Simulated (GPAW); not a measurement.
# Angle-resolved view of monolayer T-PtSe2, part 2 of 3

How far below the vacuum do the levels of monolayer T-PtSe2 lie, and where along the normal do they sit? Spin–orbit coupling is left out of the bands unless a step names it.

From the literature, measured:
- Band energy, conduction band minimum above the Fermi level, 1 ML: 0.24 eV (scanning tunnelling spectroscopy; MBE-grown monolayer islands on bilayer graphene; relative to Fermi level, set by substrate work function and charge transfer from graphene; average over islands). “Atomic-layer controlled THz Spintronic emission from Epitaxially grown Two dimensional PtSe2/ferromagnet heterostructures”, 2023, arxiv:2305.06895.
- Work function, average local work function of 1H domains: 4.82 eV (STM I(z) spectroscopy; 1H domains in patterned 1H/1T monolayer on Pt(111); Local work function from STM I(z) spectra, averaged over small 1H domains in a patterned, Se-deficient 1H/1T film on Pt(111); free-standing 1H unstable.). “Intrinsically patterned two-dimensional materials for selective adsorption of molecules and nanoclusters”, 2020, arxiv:2004.02433.
- Band energy, valence band maximum of the first layer, energy below the Fermi level: 1.47 eV (scanning tunnelling spectroscopy; MBE-grown first layer on HOPG; 77 K; Relative to the Fermi level, which depends on substrate and doping; not an intrinsic band energy). “Precise Layer-Dependent Electronic Structure of MBE-Grown PtSe2”, 2021, arxiv:2105.03334.

GPAW 26.7.0; DFT, PBEsol, PAW datasets of GPAW, plane waves, scalar-relativistic.

So far: The structure; The crystal that the slab is cut from.

## Step 3: Relaxation

System of this step: PtSe2. The cell holds 3 atoms: 2 Se and 1 Pt. Its edges and angles: a = 3.724 Å, b = 3.724 Å, c = 17.531 Å, α = 90.0°, β = 90.0°, γ = 120.0°. It derives from PtSe2. How the cell was made: sheets cut from a layered crystal; 1 sheet. Regions: L1, 1 atom (1 Se); L2, 1 atom (1 Pt); L3, 1 atom (1 Se). Vacuum lies along c.

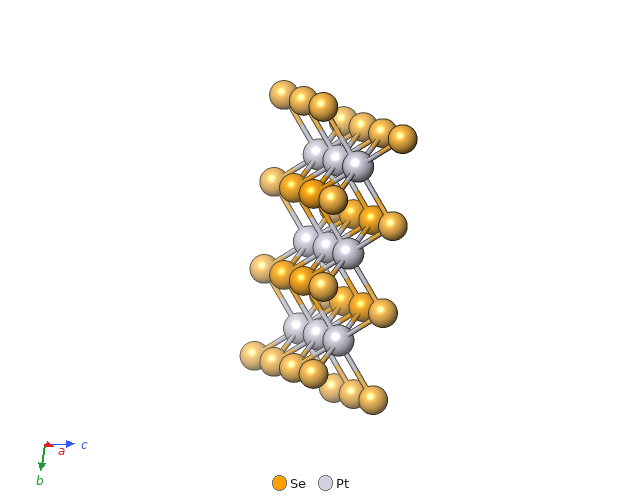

The cell of this step (selenium orange, platinum light grey). 2×2×1 cells are drawn. Some periodic images of atoms are drawn too.

Levels and vacuum steps follow bond lengths, so the atoms are relaxed first.

run.py reads:

```python
import json
import numpy as np
from ase import Atoms
from ase.parallel import paropen
from gpaw import GPAW, PW, FermiDirac, Mixer, MixerDif, setup_paths
from ase.constraints import FixAtoms
from ase.optimize import BFGS

setup_paths.insert(0, '.')
atoms = Atoms(['Se', 'Pt', 'Se'],
              cell=[[3.724, 0.0, 0.0], [-1.862, 3.225079, 0.0], [0.0, 0.0, 17.531]],
              scaled_positions=[[0.333333, 0.666667, 0.572186], [0.0, 0.0, 0.5], [0.666667, 0.333333, 0.427814]],
              pbc=(True, True, True))
params = dict(mode=PW(420),
              xc='PBEsol',
              kpts={'size': (6, 6, 1), 'gamma': True},
              occupations=FermiDirac(0.02),
              nbands=-8,
              maxiter=200,
              txt='gs.txt',
              mixer=Mixer(0.05, 8, 80))
atoms.calc = calc = GPAW(**params)
opt = BFGS(atoms, trajectory='relax.traj', logfile='relax.log')
done = opt.run(fmax=0.03, steps=45)
atoms.get_potential_energy()
ef = calc.get_fermi_level()
nk, ns = len(calc.get_ibz_k_points()), calc.get_number_of_spins()
out = dict(free=atoms.get_potential_energy(force_consistent=True), ef=ef, nel=calc.get_number_of_electrons(), cell=atoms.cell[:], frac=atoms.get_scaled_positions(wrap=False),
           eig=[[calc.get_eigenvalues(k, s) for k in range(nk)] for s in range(ns)], forces=atoms.get_forces(apply_constraint=False), done=bool(done))
out['v'] = calc.get_electrostatic_potential().mean(axis=(0, 1))
with paropen('out.json', 'w') as f:
    json.dump(out, f, default=lambda a: a.tolist())
```

On the command line:

```console
$ gpaw-setup -f PBEsol Se > setup.log
$ gpaw-setup -f PBEsol Pt > setup.log
$ OMP_NUM_THREADS=1 mpirun -n 4 gpaw python run.py > run.log
```

Numbers of over 12 decimals in the logs are rounded to 6 here.

The program printed:

```text
__  _  _
 | _ |_)|_||  |
 |__||  | ||/\| - 26.7.0

units:  Angstrom and eV
cores:  4
OpenMP: True

Versions:

Paths:

Git-hashes:

OMP_NUM_THREADS: 1

Environment variables:
  GPAW_CPUPY:          False
  GPAW_DEBUG:          False
  GPAW_MPI_BACKEND:    cgpaw
  GPAW_MPI_OPTIONS:    None
  GPAW_NO_C_EXTENSION: False
  GPAW_NO_GPU_MPI:     False
  GPAW_TRACE:          False
  GPAW_USE_GPUS:       False

Input parameters:
  mode=PW(ecut=420.0),
  kpts=MonkhorstPack(size=(6, 6, 1), gamma=True),
  maxiter=200,
  mixer=Pulay(name='pulay', nmaxold=8, beta=0.05, weight=80, sigma=0.015, g_ss=None),
  nbands=-8,
  occupations=Occupations(name='fermi-dirac', width=0.02, fixmagmom=False),
  xc=XC(name='PBEsol')

Diagonalizing LCAO Hamiltonian
Converting LCAO to pw mode

        Se

       Pt
            Se

Atoms  # Å, Bohr magnetons
|   | symbol |         x |        y |         z |    initial magnetic moments |
|---|--------|-----------|----------|-----------|-----------------------------|
| 0 |     Se | -0.000002 | 2.150054 | 10.030993 | ( 0.0000,  0.0000,  0.0000) |
| 1 |     Pt |  0.000000 | 0.000000 |  8.765500 | ( 0.0000,  0.0000,  0.0000) |
| 2 |     Se |  1.862002 | 1.075025 |  7.500007 | ( 0.0000,  0.0000,  0.0000) |

Unit cell  # Å
| periodic |         x |        y |         z |   lengths |     angles |
|----------|-----------|----------|-----------|-----------|------------|
|      yes |  3.724000 | 0.000000 |  0.000000 |  3.724000 |  90.000000 |
|      yes | -1.862000 | 3.225079 |  0.000000 |  3.724000 |  90.000000 |
|      yes |  0.000000 | 0.000000 | 17.531000 | 17.531000 | 119.999997 |

Number of symmetries: 2
Symmetry operations  # r_c * U_cc + t_c -> r_c
|   | kind |            matrix            |
|---|------|------------------------------|
| 0 |  E   |  1, 0, 0,  0, 1, 0,  0, 0, 1 |
| 1 |  i   | -1, 0, 0,  0,-1, 0,  0, 0,-1 |

BZ-sampling:
  Number of BZ points: 36
  Number of IBZ points: 20

  Monkhorst-Pack size: [6, 6, 1]
  Monkhorst-Pack shift: [0.083333, 0.083333, 0.0]

K-points  # in reciprocal-cell coordinates
|     |                                coordinates |     weight |
|-----|--------------------------------------------|------------|
|   0 | (  0.00000000,   0.00000000,   0.00000000) | 0.02777778 |
|   1 | (  0.00000000,   0.16666667,   0.00000000) | 0.05555556 |
|   2 | (  0.00000000,   0.33333333,   0.00000000) | 0.05555556 |
|   3 | (  0.00000000,   0.50000000,   0.00000000) | 0.02777778 |
|   4 | (  0.16666667,  -0.33333333,   0.00000000) | 0.05555556 |
|   5 | (  0.16666667,  -0.16666667,   0.00000000) | 0.05555556 |
|   6 | (  0.16666667,   0.00000000,   0.00000000) | 0.05555556 |
|   7 | (  0.16666667,   0.16666667,   0.00000000) | 0.05555556 |
|   8 | (  0.16666667,   0.33333333,   0.00000000) | 0.05555556 |
|   9 | (  0.16666667,   0.50000000,   0.00000000) | 0.05555556 |
| ... |                                            |            |
|  19 | (  0.50000000,   0.50000000,   0.00000000) | 0.02777778 |

Plane wave coefficients: 4129
Cutoff: 420.0 eV

Spin-components: 1 (collinear spins)
Bands:           22
Projectors:      16
Spin-degeneracy: 2
Datatype:        complex128

  Storage: CPU
  Wave functions: 29_054_080 bytes (7_263_520 per core)
  Projectors: 30_374_720 bytes (7_593_680 per core)

Parallelization:
  kpt:    4
  domain: 1
  band:   1

Density:
  Valence electrons: 28.0
  Components: 1
  Grid points: [18 18 84]
  Charge: 0.0  # |e|

Potential:
  Grid points: [18 18 84]

species:
  Se:
    name:    Selenium
    Z:       34.0
    valence: 6
    core:    28
    charge:  0.0  # [|e|]
    compensation charges:
      type: gauss
      rc: 0.27  # [Å]
      lmax: 2
    cutoffs:
      filter: 1.77  # [Å]
      core: 2.67  # [Å]
    projectors
    | kind |    occ | energy [eV] | rcut [Å] |
    |------|--------|-------------|----------|
    |   4s |  2.000 |     -17.281 |    0.847 |
    |   4p |  4.000 |      -6.511 |    1.005 |
    |    s |        |       9.930 |    0.847 |
    |    p |        |      20.700 |    1.005 |
    |    d |        |       0.000 |    0.847 |

    Using partial waves for Se as LCAO basis

  Pt:
    name:    Platinum
    Z:       78.0
    valence: 16
    core:    62
    charge:  0.0  # [|e|]
    compensation charges:
      type: gauss
      rc: 0.41  # [Å]
      lmax: 2
    cutoffs:
      filter: 2.26  # [Å]
      core: 2.26  # [Å]
    projectors
    | kind |    occ | energy [eV] | rcut [Å] |
    |------|--------|-------------|----------|
    |   6s |  1.000 |      -5.666 |    1.307 |
    |   5p |  6.000 |     -56.073 |    1.371 |
    |   6p |  0.000 |      -0.783 |    1.371 |
    |   5d |  9.000 |      -6.179 |    1.307 |
    |    s |        |      21.545 |    1.307 |
    |    d |        |      21.032 |    1.307 |

    Using partial waves for Pt as LCAO basis

Reference energy: -632352.254211  # eV

eigensolver:
  PPCG
  Converge bands: occupied
  niter=2

density mixing:
  Pulay-Mixer
  Linear mixing parameters: 0.05
  Old densities: 8
  Fourier metric: weight=80, sigma=0.015

occupation numbers:
  Fermi-Dirac:
    width: 0.0200  # eV

poisson solver:
  ecut: 3360.0  # eV

xc functional:
  name: PBEsol with 2 nearest neighbor stencil

Initialization done in: 2.302 s

convergence criteria:
- Maximum [total energy] change in last 3 cyles: 0.0005 eV / valence electron
- Maximum integral of absolute [dens]ity change: 0.0001 electrons / valence electron
- Maximum integral of absolute [eigenst]ate change: 4e-08 eV^2 / valence electron
maximum number of iterations: 200

SCF iterations
|iter     |     time |      energy | eigst |  dens |
|---------|----------|-------------|-------|-------|
|iter:   1|       0s |  -17.042184 | +0.16 |       |
|iter:   2|       1s |  -16.678507 | -1.53 | -1.10 |
|iter:   3|       2s |  -16.130455 | -1.21 | -1.17 |
|iter:   4|       3s |  -16.048287 | -2.47 | -1.43 |
|iter:   5|       4s |  -16.024960 | -3.11 | -1.66 |
|iter:   6|       4s |  -16.013123 | -3.00 | -1.96 |
|iter:   7|       5s |  -16.012816c| -3.69 | -2.61 |
|iter:   8|       6s |  -16.012743c| -4.26 | -2.76 |
|iter:   9|       7s |  -16.012727c| -4.79 | -3.27 |
|iter:  10|       8s |  -16.012750c| -5.33 | -3.52 |
|iter:  11|       9s |  -16.012757c| -5.56 | -3.79 |
|iter:  12|      10s |  -16.012757c| -6.32 | -4.51c|
|iter:  13|      10s |  -16.012758c| -6.33 | -4.49c|
|iter:  14|      11s |  -16.012759c| -6.82 | -5.08c|
|iter:  15|      12s |  -16.012758c| -7.50c| -5.06c|

Converged in 15 steps
SCF loop duration: 12.676 s (0.845 s/step)
Energy contributions relative to reference atoms: (reference = -632352.254211)

[...]
Initialization done in: 0.257 s

convergence criteria:
- Maximum [total energy] change in last 3 cyles: 0.0005 eV / valence electron
- Maximum integral of absolute [dens]ity change: 0.0001 electrons / valence electron
- Maximum integral of absolute [eigenst]ate change: 4e-08 eV^2 / valence electron
maximum number of iterations: 200

SCF iterations
|iter     |     time |      energy | eigst |  dens |
|---------|----------|-------------|-------|-------|
|iter:   1|      27s |  -16.016593c| -3.95 |       |
[...]
|iter:   7|      32s |  -16.015925c| -7.52c| -4.11c|

Converged in 7 steps
SCF loop duration: 5.770 s (0.824 s/step)
Energy contributions relative to reference atoms: (reference = -632352.254211)

Energy contributions:
  Kinetic:           0.626482
  Coulomb:          -3.261943
  Zero:             -0.625013
  External:          0.000000
  Xc:              -12.755450
  Entropy:           0.000000
  Spinorbit:         0.000000
  ----------------------------
  Free energy:     -16.015925
  Extrapolated:    -16.015925

dipole moment: (-6.433318, -11.142835, -0.001622)  # |e|*Ang

Fermi level: -1.131
Eigenvalues  # (at kpt = [0.000, 0.000, 0.000])
| band index |      eig [eV] | occ [0-2] |
|------------|---------------|-----------|
[...]
|        ... |               |           |
[...]
Gap: 1.658 eV
Transition (v -> c):
  (s=0, k=4, n=13, [0.17, -0.33, 0.00]) -> (s=0, k=6, n=14, [0.17, 0.00, 0.00])
Direct/indirect transitions are different
Direct gap: 1.770 eV
Transition at: (s=0, k=6, n=13, [0.17, 0.00, 0.00])

Forces  # eV/Ang
|        x |        y |        z |
|----------|----------|----------|
|  0.00000 | -0.00002 | -0.03176 |  # Se   0
|  0.00000 |  0.00000 |  0.00000 |  # Pt   1
| -0.00000 |  0.00002 |  0.03176 |  # Se   2

Force computation time: 0.087  # s

        Se

       Pt
            Se

Atoms  # Å, Bohr magnetons
|   | symbol |         x |        y |         z |    initial magnetic moments |
|---|--------|-----------|----------|-----------|-----------------------------|
| 0 |     Se | -0.000001 | 2.150048 | 10.042727 | ( 0.0000,  0.0000,  0.0000) |
| 1 |     Pt | -0.000000 | 0.000000 |  8.765500 | ( 0.0000,  0.0000,  0.0000) |
| 2 |     Se |  1.862001 | 1.075031 |  7.488273 | ( 0.0000,  0.0000,  0.0000) |

Unit cell  # Å
| periodic |         x |        y |         z |   lengths |     angles |
|----------|-----------|----------|-----------|-----------|------------|
|      yes |  3.724000 | 0.000000 |  0.000000 |  3.724000 |  90.000000 |
|      yes | -1.862000 | 3.225079 |  0.000000 |  3.724000 |  90.000000 |
|      yes |  0.000000 | 0.000000 | 17.531000 | 17.531000 | 119.999997 |

Initialization done in: 0.265 s

convergence criteria:
- Maximum [total energy] change in last 3 cyles: 0.0005 eV / valence electron
- Maximum integral of absolute [dens]ity change: 0.0001 electrons / valence electron
- Maximum integral of absolute [eigenst]ate change: 4e-08 eV^2 / valence electron
maximum number of iterations: 200

SCF iterations
|iter     |     time |      energy | eigst |  dens |
|---------|----------|-------------|-------|-------|
|iter:   1|      33s |  -16.016337c| -3.95 |       |
[...]
|iter:   4|      35s |  -16.015715c| -5.39 | -3.30 |
|iter:   5|      36s |  -16.015707c| -6.21 | -3.69 |
|iter:   6|      37s |  -16.015689c| -6.11 | -3.61 |
|iter:   7|      38s |  -16.015690c| -7.43c| -4.10c|

Converged in 7 steps
SCF loop duration: 5.927 s (0.847 s/step)
Energy contributions relative to reference atoms: (reference = -632352.254211)

Energy contributions:
  Kinetic:           1.335243
  Coulomb:          -3.857099
  Zero:             -0.625837
  External:          0.000000
  Xc:              -12.867997
  Entropy:          -0.000000
  Spinorbit:         0.000000
  ----------------------------
  Free energy:     -16.015690
  Extrapolated:    -16.015690

dipole moment: (-6.434027, -11.144062, -0.001841)  # |e|*Ang

Fermi level: -1.131
Eigenvalues  # (at kpt = [0.000, 0.000, 0.000])
| band index |      eig [eV] | occ [0-2] |
|------------|---------------|-----------|
[...]
|        ... |               |           |
[...]
Gap: 1.658 eV
Transition (v -> c):
  (s=0, k=4, n=13, [0.17, -0.33, 0.00]) -> (s=0, k=6, n=14, [0.17, 0.00, 0.00])
Direct/indirect transitions are different
Direct gap: 1.785 eV
Transition at: (s=0, k=6, n=13, [0.17, 0.00, 0.00])

Forces  # eV/Ang
|        x |        y |        z |
|----------|----------|----------|
|  0.00001 | -0.00003 |  0.03419 |  # Se   0
|  0.00000 |  0.00000 |  0.00000 |  # Pt   1
| -0.00001 |  0.00003 | -0.03419 |  # Se   2

Force computation time: 0.086  # s

        Se

       Pt
            Se

Atoms  # Å, Bohr magnetons
|   | symbol |         x |        y |         z |    initial magnetic moments |
|---|--------|-----------|----------|-----------|-----------------------------|
| 0 |     Se | -0.000000 | 2.150047 | 10.045609 | ( 0.0000,  0.0000,  0.0000) |
| 1 |     Pt |  0.000000 | 0.000000 |  8.765500 | ( 0.0000,  0.0000,  0.0000) |
| 2 |     Se |  1.862000 | 1.075032 |  7.485391 | ( 0.0000,  0.0000,  0.0000) |

Unit cell  # Å
| periodic |         x |        y |         z |   lengths |     angles |
|----------|-----------|----------|-----------|-----------|------------|
|      yes |  3.724000 | 0.000000 |  0.000000 |  3.724000 |  90.000000 |
|      yes | -1.862000 | 3.225079 |  0.000000 |  3.724000 |  90.000000 |
|      yes |  0.000000 | 0.000000 | 17.531000 | 17.531000 | 119.999997 |

Initialization done in: 0.261 s

convergence criteria:
- Maximum [total energy] change in last 3 cyles: 0.0005 eV / valence electron
- Maximum integral of absolute [dens]ity change: 0.0001 electrons / valence electron
- Maximum integral of absolute [eigenst]ate change: 4e-08 eV^2 / valence electron
maximum number of iterations: 200

SCF iterations
|iter     |     time |      energy | eigst |  dens |
|---------|----------|-------------|-------|-------|
|iter:   1|      39s |  -16.016133c| -4.42 |       |
|iter:   2|      40s |  -16.016068c| -6.05 | -3.17 |
|iter:   3|      41s |  -16.015947c| -5.34 | -3.26 |
|iter:   4|      41s |  -16.015910c| -5.92 | -3.57 |
|iter:   5|      42s |  -16.015908c| -6.58 | -3.98 |
|iter:   6|      43s |  -16.015903c| -6.47 | -3.85 |
|iter:   7|      44s |  -16.015903c| -8.13c| -4.35c|

Converged in 7 steps
SCF loop duration: 5.682 s (0.812 s/step)
Energy contributions relative to reference atoms: (reference = -632352.254211)

Energy contributions:
  Kinetic:           1.014953
  Coulomb:          -3.592106
  Zero:             -0.625159
  External:          0.000000
  Xc:              -12.813591
  Entropy:           0.000000
  Spinorbit:         0.000000
  ----------------------------
  Free energy:     -16.015903
  Extrapolated:    -16.015903

dipole moment: (-6.433385, -11.142951, 0.000913)  # |e|*Ang

Fermi level: -1.131
Eigenvalues  # (at kpt = [0.000, 0.000, 0.000])
| band index |      eig [eV] | occ [0-2] |
|------------|---------------|-----------|
[...]
|        ... |               |           |
[...]
|         14 |         1.005 |     0.000 |
|         15 |         1.005 |     0.000 |
|         16 |         2.601 |     0.000 |
|         17 |         3.218 |     0.000 |
|         18 |         3.663 |     0.000 |
|         19 |         3.731 |     0.000 |
|         20 |         5.094 |     0.000 |
|         21 |         5.683 |     0.000 |

Gap: 1.658 eV
Transition (v -> c):
  (s=0, k=4, n=13, [0.17, -0.33, 0.00]) -> (s=0, k=6, n=14, [0.17, 0.00, 0.00])
Direct/indirect transitions are different
Direct gap: 1.777 eV
Transition at: (s=0, k=6, n=13, [0.17, 0.00, 0.00])

Forces  # eV/Ang
|        x |        y |        z |
|----------|----------|----------|
|  0.00000 | -0.00002 |  0.02972 |  # Se   0
|  0.00000 |  0.00000 |  0.00000 |  # Pt   1
| -0.00000 |  0.00002 | -0.02972 |  # Se   2

Force computation time: 0.088  # s
```

Elapsed: 49 s, on 4 MPI ranks of Intel Xeon Platinum 8259CL at 2.50GHz (Skylake/Cascade Lake), shared host.

Step by step:

```
step  energy less that of the first step (eV)  largest force (eV/Å)
   1                                   0.0000                0.1953
   2                                  -0.0010                0.1711
   3                                  -0.0027                0.0616
   4                                  -0.0032                0.0318
   5                                  -0.0029                0.0342
   6                                  -0.0031                0.0297
```

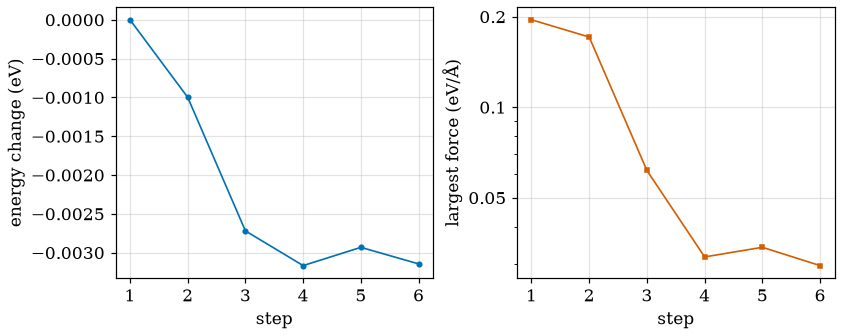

Energy and largest force along the relaxation.

The atoms that moved most (Å):

```
atom     dx     dy      dz  length
 Se1  0.000  0.000   0.015   0.015
 Se3  0.000  0.000  -0.015   0.015
```

Final coordinates:

```xyz
3
Lattice="3.7240 0.0000 0.0000 -1.8620 3.2251 0.0000 0.0000 0.0000 17.5310" Properties=species:S:1:pos:R:3
Se    0.0000    2.1500   10.0456
Pt    0.0000    0.0000    8.7655
Se    1.8620    1.0750    7.4854
```

This step gave:

```yaml
free_energy: -16.02 eV
fermi_energy: -1.131 eV
gap_on_the_k_mesh: 1.658 eV
ionisation_potential_upper_face: 5.764 eV
upper_vacuum_level_less_the_lowest_empty_level_kohn_sham_affinity: 4.106 eV
ionisation_potential_lower_face: 5.764 eV
```

The relaxation ends 1.0 meV an atom lower, with a reported largest force of 0.030 eV/Å.

(Part 2 of 3 ends here.)

[Logs are printed without paths, hosts, clocks, repeated set-up lines and the standing remarks that a program may print on its own settings, such as how far it seeks lower states.]

[Hosts, paths, dates, database ids (printed as entryN), source tags and the programs' standing remarks are cut or masked in the printed files.]

[Maps of the electrostatic potential energy from the unnamed code leave out the sawtooth potential of an applied field or a dipole correction, so their vacuum need not be flat; work functions include it.]
